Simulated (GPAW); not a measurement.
# SrO: convergence and level of theory in optics

Aim: to see which settings the spectrum of SrO depends on, and what each costs. The cell comes from an older database entry, whose edges can differ from later determinations, mostly by under a per cent.

Calculated with GPAW 26.7.0; DFT, PBE, plane-wave PAW (GPAW data sets), scalar-relativistic, RPA, optical limit.

The database entry behind the starting cell differs from later determinations by our own check (about 0.5 % short), so it need not match the best structure at ambient conditions.

## 1. The starting structure

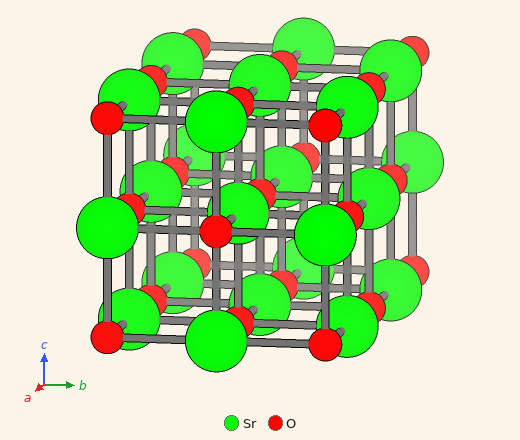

The cell as given, slightly off an axis (strontium green, oxygen red). 2×1×1 cells are drawn. This picture shows the conventional cell, with its axes. Some periodic images of atoms are drawn too.

## 2. Ground state

First the ground state: is it a metal or has it a gap?

This step: DFT, PBE, plane-wave PAW (GPAW data sets), scalar-relativistic, ground state (GPAW 26.7.0).

Contents of gs.py:

```python
from ase import Atoms
from ase.dft.bandgap import bandgap
from gpaw import GPAW, PW, FermiDirac

atoms = Atoms(['Sr', 'O'],
              cell=[[0.000000000000, 2.566300000000, 2.566300000000],
                    [2.566300000000, 0.000000000000, 2.566300000000],
                    [2.566300000000, 2.566300000000, 0.000000000000]],
              scaled_positions=[[0.500000000000, 0.500000000000, 0.500000000000],
                                [0.000000000000, 0.000000000000, 0.000000000000]],
              pbc=[True, True, True])
atoms.calc = GPAW(mode=PW(500), xc='PBE', kpts={'size': (8, 8, 8), 'gamma': True},
                  occupations=FermiDirac(0.05), maxiter=150, txt='gs.txt')
print('energy (eV)', atoms.get_potential_energy())
print('Fermi level (eV)', atoms.calc.get_fermi_level())
print('valence electrons', atoms.calc.get_number_of_electrons())
print('gap (eV)', bandgap(atoms.calc, output=None)[0])
print('direct gap (eV)', bandgap(atoms.calc, direct=True, output=None)[0])
atoms.calc.write('gs.gpw')
```

Command:

```console
$ OMP_NUM_THREADS=1 python gs.py
```

Numbers of over 12 decimals in the logs are rounded to 6 here.

The program printed:

```text
__  _  _
 | _ |_)|_||  |
 |__||  | ||/\| - 26.7.0

Versions:
  Python: 3.12.14
  ASE:    3.29.0
  Numpy:  2.5.5
  Scipy:  1.18.1
  Libxc:  7.0.0

Input parameters:
  mode=PW(ecut=500.0),
  kpts=MonkhorstPack(size=(8, 8, 8), gamma=True),
  maxiter=150,
  occupations=Occupations(name='fermi-dirac', width=0.05, fixmagmom=False),
  xc=XC(name='PBE')

Diagonalizing LCAO Hamiltonian
Converting LCAO to pw mode

[...]
|          7 |         5.152 |     2.000 |
|          8 |         9.197 |     0.000 |

Gap: 3.362 eV
Transition (v -> c):
  (s=0, k=0, n=7, [0.00, 0.00, 0.00]) -> (s=0, k=24, n=8, [0.50, 0.50, 0.00])
Direct/indirect transitions are different
Direct gap: 3.424 eV
Transition at: (s=0, k=24, n=7, [0.50, 0.50, 0.00])

--- standard output ---
energy (eV) -11.865147
Fermi level (eV) 6.178363
valence electrons 16.0
gap (eV) 3.361679
direct gap (eV) 3.424002
[key lines of the parts left out:]
Converged in 10 steps
Free energy:     -11.865147
dipole moment: (-14.455467, -14.455467, -14.455467)  # |e|*Ang
```

It took 4.5 s on 1 thread of Arm Neoverse V2, shared host; peak memory 0.13 GiB.

Read-outs, printed or worked out from the files:

* energy: -11.87 eV
* Fermi energy: 6.178 eV
* gap on the k-mesh: 3.362 eV
* direct gap on the mesh: 3.424 eV
* electrons: 16

There is a gap, 3.36 eV on this mesh (points off the mesh can give less), so no carriers' term is needed.

## 3. Bands for the response

At the fixed density, many empty bands are solved on the mesh of the response, since the spectrum sums over them.

This step: DFT, PBE, plane-wave PAW (GPAW data sets), scalar-relativistic, bands at fixed density (GPAW 26.7.0).

Contents of nscf.py:

```python
from ase.dft.bandgap import bandgap
from gpaw import GPAW, FermiDirac

calc = GPAW('gs.gpw').fixed_density(kpts={'size': (12, 12, 12), 'gamma': True}, nbands=33, convergence={'bands': 27},
                                    occupations=FermiDirac(0.001), txt='nscf.txt')
print('gap (eV)', bandgap(calc, output=None)[0])
print('direct gap (eV)', bandgap(calc, direct=True, output=None)[0])
print('top band over the Fermi level (eV)', min(calc.get_eigenvalues(kpt=k)[26] for k in range(len(calc.get_ibz_k_points()))) - calc.get_fermi_level())
calc.write('full.gpw', mode='all')
```

Command:

```console
$ OMP_NUM_THREADS=1 python nscf.py
```

The program printed:

```text
Diagonalizing LCAO Hamiltonian
Converting LCAO to pw mode
convergence criteria:
- Maximum integral of absolute [eigenst]ate change: 4e-08 eV^2 / valence electron
maximum number of iterations: 150

SCF iterations
|iter     |      energy | eigst |  dens |
|iter:   1||             | +3.40 |       |
|iter:   2||             | +1.62 |       |
|iter:   3||             | -0.59 |       |
|iter:   4||             | -2.05 |       |
|iter:   5||             | -3.73 |       |
|iter:   6||             | -4.92 |       |
|iter:   7||             | -6.41 |       |
|iter:   8||             | -7.43c|       |
SCF steps: 8
  __  _  _
 | _ |_)|_||  |
 |__||  | ||/\| - 26.7.0

Versions:
  Python: 3.12.14
  ASE:    3.29.0
  Numpy:  2.5.5
  Scipy:  1.18.1
  Libxc:  7.0.0

Input parameters:
  mode=PW(ecut=500.0),
  convergence={'bands': 27},
  gpts=array([20, 20, 20]),
  kpts=MonkhorstPack(size=(12, 12, 12), gamma=True),
  maxiter=150,
  nbands=33,
  occupations=Occupations(name='fermi-dirac', width=0.001, fixmagmom=False),
  parallel={},
  xc=XC(name='PBE')

--- standard output ---
gap (eV) 3.361666
direct gap (eV) 3.423989
top band over the Fermi level (eV) 29.032681
```

Wall time 23 s (1 thread); peak memory 0.18 GiB.

## 4. Dielectric function, RPA

Local fields let the induced charge screen the field inside the cell, which as a rule lowers ε, most along directions where the density is uneven.

This step: DFT, PBE, plane-wave PAW (GPAW data sets), scalar-relativistic, RPA, optical limit (GPAW 26.7.0).

Contents of df.py:

```python
from gpaw.response.df import DielectricFunction

df = DielectricFunction('full.gpw', frequencies={'type': 'nonlinear', 'domega0': 0.03, 'omega2': 8},
                        ecut=60,
                        eta=0.15,
                        nbands=27,
                        txt='df.txt')
for direction in ['x']:
    df.get_dielectric_function(xc='RPA', direction=direction, filename=f'df_{direction}.csv')
```

Command:

```console
$ OMP_NUM_THREADS=1 python df.py
```

The program printed:

```text
Using integrator: PointIntegrator
NonLinearFrequencyDescriptor(from 0.000 to 69.002 eV, 504 points)
Nonperiodic BCs:  [False False False]
Using integrator: PointIntegrator
NonLinearFrequencyDescriptor(from 0.000 to 69.002 eV, 504 points)
Nonperiodic BCs:  [False False False]

Calculating chi0 body with:
    Ground state adapter containing:
    Number of spins: 1
    Number of kpoints: 1728
    Number of irreducible kpoints: 72
    Number of completely occupied states: 8
    Number of partially occupied states: 8

    Linear response parametrization:
    q_c: [0.0, 0.0, 0.0]
[...]
Calculating chi0 optical extensions with:
    Ground state adapter containing:
    Number of spins: 1
    Number of kpoints: 1728
    Number of irreducible kpoints: 72
    Number of completely occupied states: 8
    Number of partially occupied states: 8

    Linear response parametrization:
    Number of frequency points: 504
    Planewave cutoff: 60.0
    Number of bands: 27
    Number of planewaves: 27
    Broadening (eta): 0.15
Integrating chi0 head and wings.

Symmetries of q_c:
    Direct symmetries (Uq -> q): 48
    Indirect symmetries (TUq -> q): 0
In total 48 allowed symmetries.

72 groups of equivalent kpoints. 95.833333% reduction.

Integral kind: spectral function wings
```

Wall time 5 s (1 thread); peak memory 0.21 GiB.

Numbers from this step:

```
electronic dielectric constant ε∞, mean over x, y and z (by symmetry where fewer were run) : 3.576
main peak of Im epsilon, first axis                                                        : 9.379 eV
centre of weight of the strongest loss peak in the window                                  : 15.08 eV
```

The Im ε, E ∥ x has structure finer than the step of the table below, so its rows give means over 1 eV, whole bins alone (the curve runs from 0 to 21.9 eV). Peaks (eV: height): 7.6: 3.63, 9.3: 4.88, 13.4: 1.61.

Values under the direct gap are tails of Lorentzian lines. Im ε, E ∥ x against photon energy; means over each step:

| photon energy (eV) | Im ε, E ∥ x |
| --- | --- |
| 1 | 0.0152 |
| 2 | 0.0394 |
| 3 | 0.155 |
| 4 | 1.02 |
| 5 | 1.84 |
| 6 | 2.37 |
| 7 | 3.00 |
| 8 | 3.37 |
| 9 | 3.59 |
| 10 | 3.56 |
| 11 | 2.29 |
| 12 | 1.25 |
| 13 | 0.973 |
| 14 | 1.42 |
| 15 | 0.873 |
| 16 | 0.428 |
| 17 | 0.645 |
| 18 | 0.764 |
| 19 | 0.855 |
| 20 | 0.734 |
| 21 | 0.727 |

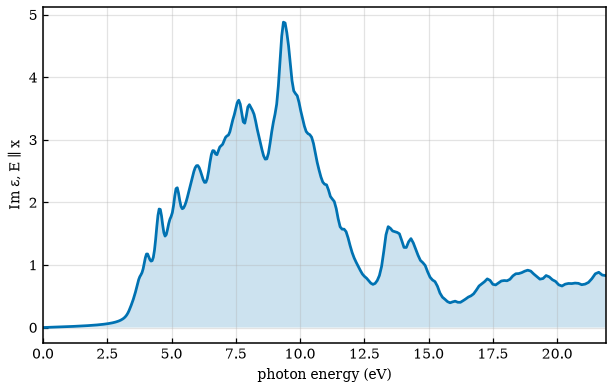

Im ε, E ∥ x against photon energy.

## 5. ALDA kernel

The adiabatic LDA kernel adds short-range exchange and correlation to the response; in crystals it binds no excitons.

This step: DFT, PBE, plane-wave PAW (GPAW data sets), scalar-relativistic, linear-response TDDFT with the ALDA kernel, optical limit (GPAW 26.7.0).

df.py, as its differences from that of step 4:

```diff
@@ -8,2 +8,2 @@
 for direction in ['x']:
-    df.get_dielectric_function(xc='RPA', direction=direction, filename=f'df_{direction}.csv')
+    df.get_dielectric_function(xc='ALDA', direction=direction, filename=f'df_{direction}.csv')
```

Command:

```console
$ OMP_NUM_THREADS=1 python df.py
```

The program printed:

```text
Using integrator: PointIntegrator
NonLinearFrequencyDescriptor(from 0.000 to 69.002 eV, 504 points)
Nonperiodic BCs:  [False False False]
Using integrator: PointIntegrator
NonLinearFrequencyDescriptor(from 0.000 to 69.002 eV, 504 points)
Nonperiodic BCs:  [False False False]

Calculating chi0 body with:
    Ground state adapter containing:
    Number of spins: 1
    Number of kpoints: 1728
    Number of irreducible kpoints: 72
    Number of completely occupied states: 8
    Number of partially occupied states: 8

    Linear response parametrization:
    q_c: [0.0, 0.0, 0.0]
[...]
Calculating chi0 optical extensions with:
    Ground state adapter containing:
    Number of spins: 1
    Number of kpoints: 1728
    Number of irreducible kpoints: 72
    Number of completely occupied states: 8
    Number of partially occupied states: 8

    Linear response parametrization:
    Number of frequency points: 504
    Planewave cutoff: 60.0
    Number of bands: 27
    Number of planewaves: 27
    Broadening (eta): 0.15
Integrating chi0 head and wings.

Symmetries of q_c:
    Direct symmetries (Uq -> q): 48
    Indirect symmetries (TUq -> q): 0
In total 48 allowed symmetries.

72 groups of equivalent kpoints. 95.833333% reduction.

Integral kind: spectral function wings
```

The job ended after 5.8 s (1 thread; peak memory 0.47 GiB).

This step gave:

- electronic dielectric constant ε∞, mean over x, y and z (by symmetry where fewer were run): 3.676
- main peak of Im epsilon, first axis: 9.377 eV
- centre of weight of the strongest loss peak in the window: 12.28 eV

The Im ε has structure finer than the step of the table below, so its rows give means over 1 eV, whole bins alone (the curve runs from 0 to 21.9 eV). Peaks (eV: height): base run 7.6: 3.63, 9.3: 4.88, 13.4: 1.61; ALDA kernel 7.6: 3.66, 9.3: 4.88, 13.4: 1.65.

The runs together. Table of Im ε by photon energy; means over each step:

| photon energy (eV) | base run | ALDA kernel |
| --- | --- | --- |
| 1 | 0.0152 | 0.0161 |
| 2 | 0.0394 | 0.0418 |
| 3 | 0.155 | 0.167 |
| 4 | 1.02 | 1.12 |
| 5 | 1.84 | 1.99 |
| 6 | 2.37 | 2.52 |
| 7 | 3.00 | 3.10 |
| 8 | 3.37 | 3.30 |
| 9 | 3.59 | 3.57 |
| 10 | 3.56 | 3.62 |
| 11 | 2.29 | 2.42 |
| 12 | 1.25 | 1.27 |
| 13 | 0.973 | 1.01 |
| 14 | 1.42 | 1.42 |
| 15 | 0.873 | 0.861 |
| 16 | 0.428 | 0.441 |
| 17 | 0.645 | 0.709 |
| 18 | 0.764 | 0.851 |
| 19 | 0.855 | 0.981 |
| 20 | 0.734 | 0.875 |
| 21 | 0.727 | 0.912 |

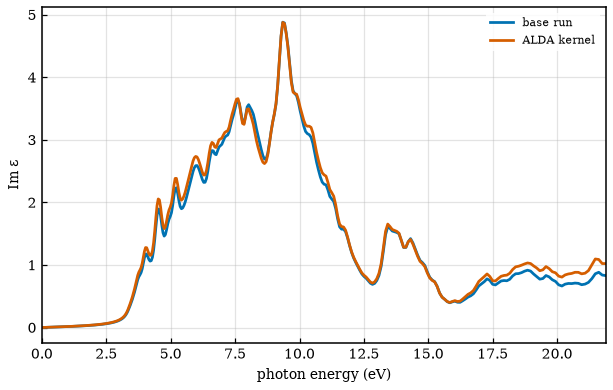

Im ε, plotted against photon energy.

ε∞ goes from 3.58 to 3.68, the main peak stays at 9.38 eV and the centre of weight of the strongest loss peak goes from 15.1 to 12.3 eV, at about the same cost with the bands' step included (this step alone took 5.8 s, against 5 s).

## 6. What came out

- electronic dielectric constant ε∞, mean over x, y and z (by symmetry where fewer were run) (RPA): 3.58
- main peak of Im epsilon, first axis: 9.38 eV
- centre of weight of the strongest loss peak in the window, first axis: 15.1 eV

**Reading.** ε∞ moves in “ALDA kernel” (+3 %). On the mesh the gap is 3.36 eV and the least direct gap 3.42 eV, so on this mesh the band edges lie at different points. In the base spectrum excitons and phonon-assisted transitions are missing; PBE gaps are as a rule too small, which pulls the onset down and ε∞ up. The sum runs over mesh points, so small or evenly spaced maxima can still be ripples of the mesh. In this version of GPAW the matrix elements of the optical limit are incomplete, which can lower ε − 1 by up to a tenth where first-row anions or d states rule, and shift it by more in d metals.

[Machine, clock and banner lines and Python warnings are left out of the logs.]

[Logs are printed without paths, hosts, clocks, repeated set-up lines and the standing remarks that a program may print on its own settings, such as how far it seeks lower states.]

[Hosts, paths, dates, database ids (printed as entryN), source tags and the programs' standing remarks are cut or masked in the printed files.]
